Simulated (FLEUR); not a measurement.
# MoS2: 5 runs along one coordinate

System: MoS2 (3 atoms in the cell).
Method: Kohn-Sham DFT of a periodic cell, RPBE, all-electron, no spin polarisation (FLEUR MaX-R8.1 (later development tree)).

The 5 runs differ only in the geometry, by an even scaling of the cell at fixed fractional positions. The structure derives from a Materials Project entry.

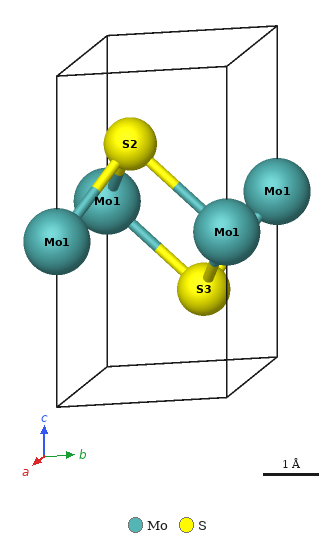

Figure 1. The structure of run 3 (ball-and-stick view of the cell of the calculation, seen at an oblique angle; atoms are numbered from 1 in the order of the input).

**Input of run 3**
```
<?xml version="1.0" encoding="UTF-8" standalone="no"?>
<fleurInput fleurInputVersion="0.39">
   <comment>
      MoS2                                                                                                
   </comment>
   <calculationSetup>
      <cutoffs Kmax="5.57" Gmax="17.3" GmaxXC="17.3" numbands="0"/>
      <scfLoop itmax="60" minDistance="0.00001" maxIterBroyd="15" imix="Anderson" alpha="0.05" precondParam="0.0" spinf="2.0" sdNocoIR="T"/>
      <coreElectrons ctail="T" frcor="F" kcrel="0" coretail_lmax="0"/>
      <xcFunctional name="Rpbe" relativisticCorrections="F"/>
      <magnetism jspins="1"/>
      <soc l_soc="F" theta="0.0" phi="0.0" spav="F"/>
      <expertModes spex="0" secvar="F"/>
      <geometryOptimization l_f="F" forcealpha="1.0" forcemix="BFGS" epsdisp="0.00001" epsforce="0.00001"/>
      <ldaU l_linMix="F" mixParam="0.05" spinf="1.0"/>
   </calculationSetup>
   <cell>
      <bzIntegration valenceElectrons="26.0" mode="hist" fermiSmearingEnergy="0.00183747">
         <kPointListSelection listName="default-1"/>
         <!-- k-points included here -->
         <xi:include xmlns:xi="http://www.w3.org/2001/XInclude" href="kpts.xml"> </xi:include>
      </bzIntegration>
      <!-- symmetry operations included here -->
      <xi:include xmlns:xi="http://www.w3.org/2001/XInclude" href="sym.xml"> </xi:include>
      <bulkLattice scale="1.0000000000">
         <bravaisMatrix>
            <row-1>    6.0990240982762058     0.0000000000000000     0.0000000000000000</row-1>
            <row-2>   -3.0495120491381029     5.2819098072880326     0.0000000000000000</row-2>
            <row-3>    0.0000000000000000     0.0000000000000000    11.9288459326171079</row-3>
         </bravaisMatrix>
      </bulkLattice>
   </cell>
   <atomSpecies>
      <species name="Molybdenum (Mo)" element="Mo" atomicNumber="42">
         <mtSphere radius="2.35" gridPoints="801" logIncrement="0.016"/>
         <atomicCutoffs lmax="10" lnonsphr="8"/>
         <electronConfig flipSpins="F">
            <coreConfig>(1s1/2) (2s1/2) (2p1/2) (2p3/2) (3s1/2) (3p1/2) (3p3/2) (3d3/2) (3d5/2)</coreConfig>
            <valenceConfig>(4s1/2) (4p1/2) (4p3/2) (5s1/2) (4d3/2) (4d5/2)</valenceConfig>
            <stateOccupation state="(5s1/2)" spinUp="0.500000" spinDown="0.500000"/>
            <stateOccupation state="(4d3/2)" spinUp="1.000000" spinDown="1.000000"/>
            <stateOccupation state="(4d5/2)" spinUp="1.500000" spinDown="1.500000"/>
         </electronConfig>
         <energyParameters s="5" p="5" d="4" f="4"/>
         <lo type="SCLO" l="0" n="4" eDeriv="0"/>
         <lo type="SCLO" l="1" n="4" eDeriv="0"/>
         <lo type="SCLO" l="1" n="4" eDeriv="1"/>
         <lo type="SCLO" l="2" n="4" eDeriv="2"/>
         <lo type="SCLO" l="3" n="4" eDeriv="2"/>
      </species>
      <species name="Sulfur (S)" element="S" atomicNumber="16">
         <mtSphere radius="1.76" gridPoints="603" logIncrement="0.019"/>
         <atomicCutoffs lmax="8" lnonsphr="6"/>
         <electronConfig flipSpins="F">
            <coreConfig>(1s1/2) (2s1/2) (2p1/2) (2p3/2)</coreConfig>
            <valenceConfig>(3s1/2) (3p1/2) (3p3/2)</valenceConfig>
            <stateOccupation state="(3p1/2)" spinUp="0.666667" spinDown="0.666667"/>
            <stateOccupation state="(3p3/2)" spinUp="1.333333" spinDown="1.333333"/>
         </electronConfig>
         <energyParameters s="3" p="3" d="3" f="4"/>
         <lo type="SCLO" l="0" n="3" eDeriv="2"/>
         <lo type="SCLO" l="1" n="3" eDeriv="2"/>
         <lo type="SCLO" l="2" n="3" eDeriv="2"/>
         <lo type="SCLO" l="3" n="4" eDeriv="2"/>
      </species>
   </atomSpecies>
   <atomGroups>
      <atomGroup species="Molybdenum (Mo)">
         <relPos label="                   1">.0000000000 .0000000000 1.000/2.000</relPos>
         <force calculate="T" relaxXYZ="TTT"/>
      </atomGroup>
      <atomGroup species="Sulfur (S)">
         <relPos label="                   2">-1.000/3.000 1.000/3.000 -.2553193200</relPos>
         <relPos label="                   3">1.000/3.000 -1.000/3.000 .2553193200</relPos>
         <force calculate="T" relaxXYZ="TTT"/>
      </atomGroup>
   </atomGroups>
   <output dos="F" band="F" slice="F">
      <checks vchk="F" cdinf="F"/>
      <bandDOS minEnergy="-.5*Htr" maxEnergy="0.5*Htr" sigma="0.015" storeEVData="T"/>
      <vacuumDOS vacdos="F" integ="F" star="F" nstars="0" locx1="0.0" locy1="0.0" locx2="0.0" locy2="0.0" nstm="0" tworkf="0.0"/>
      <unfoldingBand unfoldBand="F" supercellX="1" supercellY="1" supercellZ="1"/>
      <plotting iplot="0" polar="F">
         <plot TwoD="T" vec1="  1.0  0.0  0.0" vec2="  0.0  1.0  0.0" vec3="  0.0  0.0  1.0" zero="  0.0  0.0  0.0" file="plot"/>
      </plotting>
      <chargeDensitySlicing numkpt="0" minEigenval="0.0" maxEigenval="0.0" nnne="0" pallst="F"/>
      <specialOutput eonly="F"/>
      <moessbauerParams electricFieldGradient="T" isomerShift="T" coreHyperfine="T" valenceHyperfine="T"/>
      <magneticCircularDichroism mcd="F" energyLo="-10.0" energyUp="0.0"/>
   </output>
  <!-- We include the file relax.xml here to enable relaxations (see documentation) -->
  <xi:include xmlns:xi="http://www.w3.org/2001/XInclude" href="relax.xml"> <xi:fallback/> </xi:include>
</fleurInput>
```

Command:
```bash
inpgen -f crystal.txt -profile fastHighL; fleur_MPI
```

Run 2 has the same physical settings and fractional positions; its lattice vectors (Å) are:
```
   3.183845    0.000000    0.000000
  -1.591922    2.757291    0.000000
   0.000000    0.000000    6.227159
```

**Results, with one run withheld**

```csv
run,volume per atom (Å³),"free energy per atom, from the lowest run given (meV)"
1,17.843,63.39
2,18.222,?
3,18.982,5.09
4,19.741,0.00
5,20.120,5.61
```

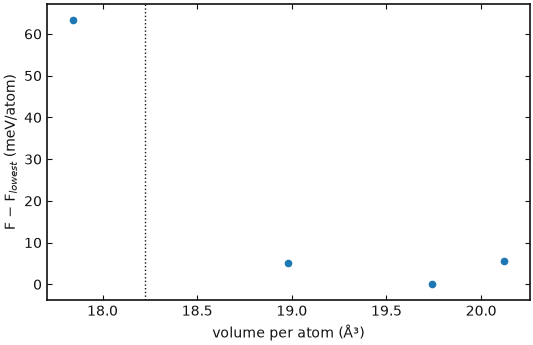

Figure 2. Free energy per atom of the runs given; the dotted line marks run 2.

What should run 2 give?

A quadratic polynomial in V^(−2/3) (the Birch–Murnaghan form), fitted to the 4 runs given, misses them by at most 0.05 meV per atom. With x = V^(−2/3) − 0.13977 Å⁻², it reads F = 2.108 + 3280.2 x + 8.8234e+05 x² (meV per atom). At run 2 it gives 36.35 meV per atom, and the run itself gives 36.21. The fit has its minimum at 19.525 Å³ per atom, where V d²F/dV² gives 122 GPa. Cell shape and fractional positions are held, so this is the stiffness under even scaling; the relaxed bulk modulus wasn't computed and can be far lower in a crystal of layers, chains or molecules like this one.

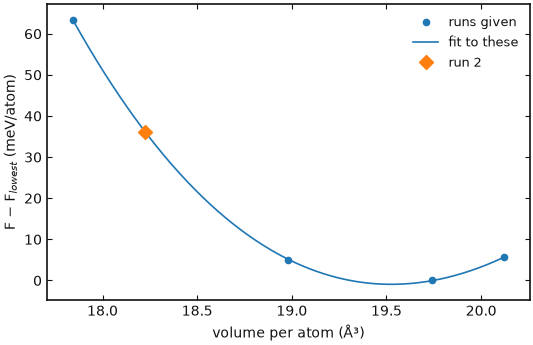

Figure 3. The fit and the withheld run.

**Output (run 2)**
```
Welcome to FLEUR        (www.flapw.de)
      MaX-Release 8.1          (www.max-centre.eu)

 ========== k-point set info ==========
 Selected k-point list: default-1
 k-point list type: mesh
 9 x 9 x 4
 Number of k points: 43

 ------------Calculation Setup---------------------------
 Number of MPI-tasks      :            1
 Number of PE/node        :            1
 Number of OMP-threads    :            1
 Most efficient MPI parallelization for:
           1          43
 Additional eigenvalue parallelization possible
 Number of basis functions:         1194
 Approximate size of matrices (H+S) per k-point:         0.021 GB
 --------------------------------------------------------

 Iteration:     1   Distance:      15.78779937 me/bohr^3

 Iteration:     2   Distance:      13.09928472 me/bohr^3

 Iteration:     3   Distance:       5.97890392 me/bohr^3

 Iteration:     4   Distance:      10.55776312 me/bohr^3

 Iteration:     5   Distance:       4.47327931 me/bohr^3

 Iteration:     6   Distance:       2.61776999 me/bohr^3

 Iteration:     7   Distance:       1.43510664 me/bohr^3

 Iteration:     8   Distance:       1.08599538 me/bohr^3

 Iteration:     9   Distance:       0.21931496 me/bohr^3

 Iteration:    10   Distance:       0.12320371 me/bohr^3

 Iteration:    11   Distance:       0.01529838 me/bohr^3

 Iteration:    12   Distance:       0.00723489 me/bohr^3

 Iteration:    13   Distance:       0.00696201 me/bohr^3

 Iteration:    14   Distance:       0.00066442 me/bohr^3

 Iteration:    15   Distance:       0.00120652 me/bohr^3

 Iteration:    16   Distance:       0.00088832 me/bohr^3

 Iteration:    17   Distance:       0.00045211 me/bohr^3

 Iteration:    18   Distance:       0.00018285 me/bohr^3

 Iteration:    19   Distance:       0.00008522 me/bohr^3

 Iteration:    20   Distance:       0.00005659 me/bohr^3

 Iteration:    21   Distance:       0.00001079 me/bohr^3

 Iteration:    22   Distance:       0.00000524 me/bohr^3

 ********************************************************************
 Run finished successfully
 Stop message:
   all done
 ********************************************************************
```

Run times: 5 timed runs behind this (RPBE equation of state; inputs of 3 atoms) took 12 to 15 min of wall time each (median 13 min), on one thread of Arm Neoverse N1. The hosts were shared with other jobs.
